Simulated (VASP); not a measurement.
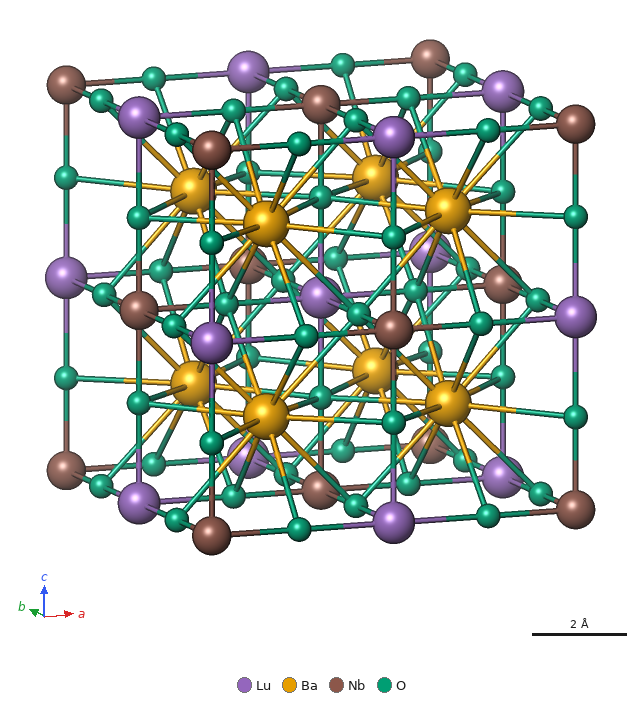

Fig. 1: The input geometry (ball-and-stick view of the cell 4 times as large as that of the calculation, set on its symmetry axes, seen slightly off an axis).

**Geometry relaxation of Ba$_{2}$LuNbO$_{6}$ (part 1 of 3)**

The run: geometry relaxation of Ba$_{2}$LuNbO$_{6}$ (Fm-3m, 10 atoms in the cell). Method and program: Kohn-Sham DFT of a periodic cell, optB88-vdW, VASP PAW PBE potentials, recommended, no spin polarisation (VASP 6.6.1).

The structure derives from a Materials Project entry.

OSZICAR:
```
N       E                     dE             d eps       ncg     rms          rms(c)
DAV:   1     0.109387048898E+04    0.10939E+04   -0.48144E+04  2728   0.443E+03
DAV:   2     0.122403630156E+03   -0.97147E+03   -0.90657E+03  2472   0.885E+02
DAV:   3    -0.551045639112E+02   -0.17751E+03   -0.16953E+03  2328   0.233E+02
DAV:   4    -0.739846189254E+02   -0.18880E+02   -0.18757E+02  2664   0.722E+01
DAV:   5    -0.752049947255E+02   -0.12204E+01   -0.12190E+01  3248   0.154E+01    0.262E+01
DAV:   6    -0.588153048936E+02    0.16390E+02   -0.94407E+01  2768   0.625E+01    0.116E+01
DAV:   7    -0.589293601075E+02   -0.11406E+00   -0.10190E+01  3104   0.256E+01    0.657E+00
DAV:   8    -0.589401151514E+02   -0.10755E-01   -0.13960E+00  2856   0.980E+00    0.177E+00
DAV:   9    -0.589474761478E+02   -0.73610E-02   -0.20171E-01  3208   0.586E+00    0.697E-01
DAV:  10    -0.589497637505E+02   -0.22876E-02   -0.61621E-02  2840   0.274E+00    0.224E-01
DAV:  11    -0.589499014886E+02   -0.13774E-03   -0.71253E-03  2808   0.921E-01    0.129E-01
DAV:  12    -0.589499660968E+02   -0.64608E-04   -0.11759E-03  2624   0.730E-01    0.240E-02
DAV:  13    -0.589500200638E+02   -0.53967E-04   -0.33919E-04  1808   0.129E-01
   1 F= -.58950020E+02 E0= -.58950020E+02  d E =-.589500E+02
       N       E                     dE             d eps       ncg     rms          rms(c)
DAV:   1    -0.590463573202E+02   -0.96391E-01   -0.30451E+01  2440   0.518E+01    0.320E+00
DAV:   2    -0.589911637530E+02    0.55194E-01   -0.21510E+00  2792   0.237E+01    0.176E+00
DAV:   3    -0.589646713333E+02    0.26492E-01   -0.34374E-01  3088   0.391E+00    0.616E-01
DAV:   4    -0.589671028568E+02   -0.24315E-02   -0.53064E-02  3232   0.173E+00    0.289E-01
DAV:   5    -0.589692235026E+02   -0.21206E-02   -0.69447E-03  3432   0.991E-01    0.229E-01
DAV:   6    -0.589712402085E+02   -0.20167E-02   -0.31537E-03  2864   0.161E+00    0.528E-02
DAV:   7    -0.589713780445E+02   -0.13784E-03   -0.20170E-03  3248   0.281E-01    0.203E-02
DAV:   8    -0.589713969520E+02   -0.18907E-04   -0.10978E-04  1560   0.839E-02
   2 F= -.58971397E+02 E0= -.58971397E+02  d E =-.213769E-01
       N       E                     dE             d eps       ncg     rms          rms(c)
DAV:   1    -0.589957436198E+02   -0.24366E-01   -0.45419E+00  2528   0.188E+01    0.128E+00
DAV:   2    -0.589877256994E+02    0.80179E-02   -0.35266E-01  2696   0.112E+01    0.655E-01
DAV:   3    -0.589829554845E+02    0.47702E-02   -0.39093E-02  3024   0.112E+00    0.257E-01
DAV:   4    -0.589830621468E+02   -0.10666E-03   -0.71930E-03  3296   0.590E-01    0.105E-01
DAV:   5    -0.589833936454E+02   -0.33150E-03   -0.78689E-04  2704   0.331E-01    0.760E-02
DAV:   6    -0.589836816790E+02   -0.28803E-03   -0.59947E-04  2560   0.560E-01    0.848E-03
DAV:   7    -0.589837124670E+02   -0.30788E-04   -0.32479E-04  1992   0.798E-02
   3 F= -.58983712E+02 E0= -.58983712E+02  d E =-.336924E-01
```

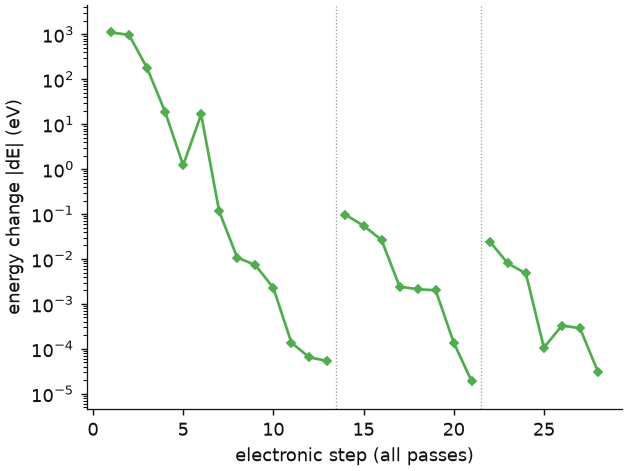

Fig. 2: Convergence of the self-consistent field: energy change |dE| against the electronic step. Each stretch between dotted lines is the SCF of one geometry step of a relaxation. The 3 ionic steps take 7 to 13 electronic steps each. The density is held fixed in the first few steps, and dE rises again when its update begins.

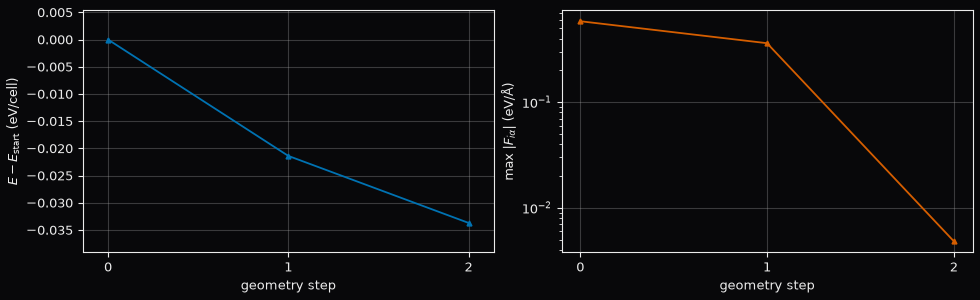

Fig. 3: Progress of the relaxation, step by step (steps are counted from 0).

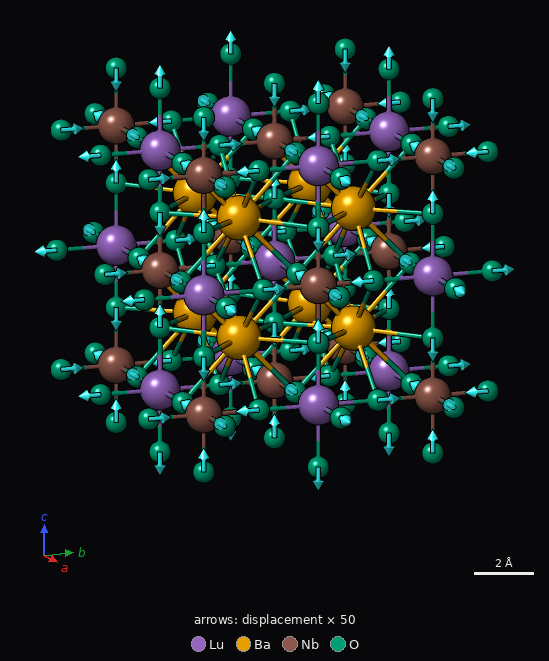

Fig. 4: The starting structure with the displacements (without the part carried along by the change of the cell) as teal arrows, magnified 50 times (ball-and-stick view of the cell 4 times as large as that of the calculation, set on its symmetry axes, with bonded neighbours outside it, seen slightly off an axis). The largest moves relative to the cell, 0.017 Å, are those of O5, O6, O7, O8, O9 and O10. Ba and Nb and Lu stay in place. Cell: a = b = c 8.402 → 8.425 Å (+0.3 %). Volume +0.8 %. Among the contacts that change: Lu1–O10 2.183 → 2.206 Å, Nb4–O10 2.019 → 2.007 Å, Ba2–O10 2.972 → 2.980 Å. The space group stays Fm-3m (No. 225). Over 2 geometry steps the energy falls by 33.7 meV per cell of the calculation. The largest force component goes from 0.59 to 0.0048 eV/Å. (Atoms are counted from 1 in the order of the input.)

Parts of OUTCAR:
```
SYSTEM = Ba2LuNbO6
   PREC = Accurate
   ENCUT = 600
   EDIFF = 1E-4
   ISMEAR = 0
   LREAL = .False.
   LASPH = .True.
   NELM = 60
   ISIF = 3
   GGA = BO
   IBRION = 2
   NSW = 60
   EDIFFG = 0.001

 ion  position               nearest neighbor table
   1  0.500  0.500  0.500-   5 2.18   6 2.18   7 2.18   8 2.18   9 2.18  10 2.18   2 3.64   2 3.64
                             2 3.64   3 3.64   2 3.64   3 3.64   3 3.64   3 3.64
   2  0.250  0.250  0.250-   7 2.97   8 2.97  10 2.97   5 2.97   6 2.97   8 2.97   5 2.97   9 2.97
                            10 2.97   6 2.97   7 2.97   9 2.97   1 3.64   4 3.64   4 3.64   4 3.64
   3  0.750  0.750  0.750-   5 2.97   8 2.97  10 2.97   6 2.97   7 2.97   8 2.97   7 2.97   9 2.97
                            10 2.97   5 2.97   6 2.97   9 2.97   4 3.64   1 3.64   1 3.64   4 3.64
   4  0.000  0.000  0.000-   5 2.02   6 2.02   7 2.02   8 2.02   9 2.02  10 2.02   3 3.64   3 3.64
                             2 3.64   3 3.64   3 3.64   2 3.64   2 3.64   2 3.64
   5  0.240  0.760  0.760-   4 2.02   1 2.18   3 2.97   3 2.97   2 2.97   2 2.97
   6  0.240  0.760  0.240-   4 2.02   1 2.18   3 2.97   2 2.97   3 2.97   2 2.97
   7  0.760  0.240  0.240-   4 2.02   1 2.18   3 2.97   2 2.97   3 2.97   2 2.97
   8  0.760  0.760  0.240-   4 2.02   1 2.18   3 2.97   3 2.97   2 2.97   2 2.97
   9  0.240  0.240  0.760-   4 2.02   1 2.18   3 2.97   2 2.97   3 2.97   2 2.97
  10  0.760  0.240  0.760-   4 2.02   1 2.18   3 2.97   3 2.97   2 2.97   2 2.97

  LATTYP: Found a face centered cubic cell.
 ALAT       =     8.4023261000

  Lattice vectors:

 A1 = (   0.0000000000,   4.2011630500,   4.2011630500)
 A2 = (   4.2011630500,   0.0000000000,   4.2011630500)
 A3 = (   4.2011630500,   4.2011630500,   0.0000000000)

Analysis of symmetry for initial positions (statically):
=====================================================================
 Subroutine PRICEL returns:
 Original cell was already a primitive cell.

 Routine SETGRP: Setting up the symmetry group for a
 face centered cubic supercell.

 Subroutine GETGRP returns: Found 48 space group operations
 (whereof 48 operations were pure point group operations)
 out of a pool of 48 trial point group operations.

The static configuration has the point symmetry O_h .

Analysis of symmetry for dynamics (positions and initial velocities):
=====================================================================
 Subroutine PRICEL returns:
 Original cell was already a primitive cell.

 Routine SETGRP: Setting up the symmetry group for a
 face centered cubic supercell.

 Subroutine GETGRP returns: Found 48 space group operations
 (whereof 48 operations were pure point group operations)
 out of a pool of 48 trial point group operations.

The dynamic configuration has the point symmetry O_h .

 Subroutine INISYM returns: Found 48 space group operations
 (whereof 48 operations are pure point group operations),
 and found     1 'primitive' translations

----------------------------------------------------------------------------------------

                                     Primitive cell

  volume of cell :     148.2991

  direct lattice vectors                    reciprocal lattice vectors
     0.000000000  4.201163050  4.201163050    -0.119014662  0.119014662  0.119014662
     4.201163050  0.000000000  4.201163050     0.119014662 -0.119014662  0.119014662
     4.201163050  4.201163050  0.000000000     0.119014662  0.119014662 -0.119014662

  length of vectors
     5.941341763  5.941341763  5.941341763     0.206139441  0.206139441  0.206139441

  position of ions in fractional coordinates (direct lattice)
     0.500000000  0.500000000  0.500000000
     0.250000000  0.250000000  0.250000000
     0.750000000  0.750000000  0.750000000
     0.000000000  0.000000000  0.000000000
     0.240235680  0.759764320  0.759764320
     0.240235680  0.759764320  0.240235680
     0.759764320  0.240235680  0.240235680
     0.759764320  0.759764320  0.240235680
     0.240235680  0.240235680  0.759764320
     0.759764320  0.240235680  0.759764320

  ion indices of the primitive-cell ions
   primitive index   ion index
                 1           1
                 2           2
                 3           3
                 4           4
                 5           5
                 6           6
                 7           7
                 8           8
                 9           9
                10          10

----------------------------------------------------------------------------------------

 KPOINTS: regular mesh

Automatic generation of k-mesh.
 Grid dimensions read from file:
 generate k-points for:    6    6    6

 Generating k-lattice:

  Cartesian coordinates                     Fractional coordinates (reciprocal lattice)
    -0.019835777  0.019835777  0.019835777     0.166666667  0.000000000  0.000000000
     0.019835777 -0.019835777  0.019835777     0.000000000  0.166666667  0.000000000
     0.019835777  0.019835777 -0.019835777     0.000000000  0.000000000  0.166666667

  Length of vectors
     0.034356574  0.034356574  0.034356574

  Shift w.r.t. Gamma in fractional coordinates (k-lattice)
     0.000000000  0.000000000  0.000000000

 Subroutine IBZKPT returns following result:
 ===========================================

 Found     16 irreducible k-points:

 Following reciprocal coordinates:
            Coordinates               Weight
  0.000000  0.000000  0.000000      1.000000
  0.166667  0.000000  0.000000      8.000000
  0.333333  0.000000  0.000000      8.000000
  0.500000  0.000000  0.000000      4.000000
  0.166667  0.166667  0.000000      6.000000
  0.333333  0.166667  0.000000     24.000000
  0.500000  0.166667  0.000000     24.000000
 -0.333333  0.166667  0.000000     24.000000
 -0.166667  0.166667  0.000000     12.000000
  0.333333  0.333333  0.000000      6.000000
  0.500000  0.333333  0.000000     24.000000
 -0.333333  0.333333  0.000000     12.000000
  0.500000  0.500000  0.000000      3.000000
  0.500000  0.333333  0.166667     24.000000
 -0.333333  0.333333  0.166667     24.000000
 -0.333333  0.500000  0.166667     12.000000
```

Time and hardware: the optB88-vdW cell relaxation behind this (10 atoms in its input) needed 10 min on one MPI rank of Intel Xeon 6975P-C (Granite Rapids). Command: `mpirun -np 1 vasp_std > vasp.out`. The host was shared with other jobs.
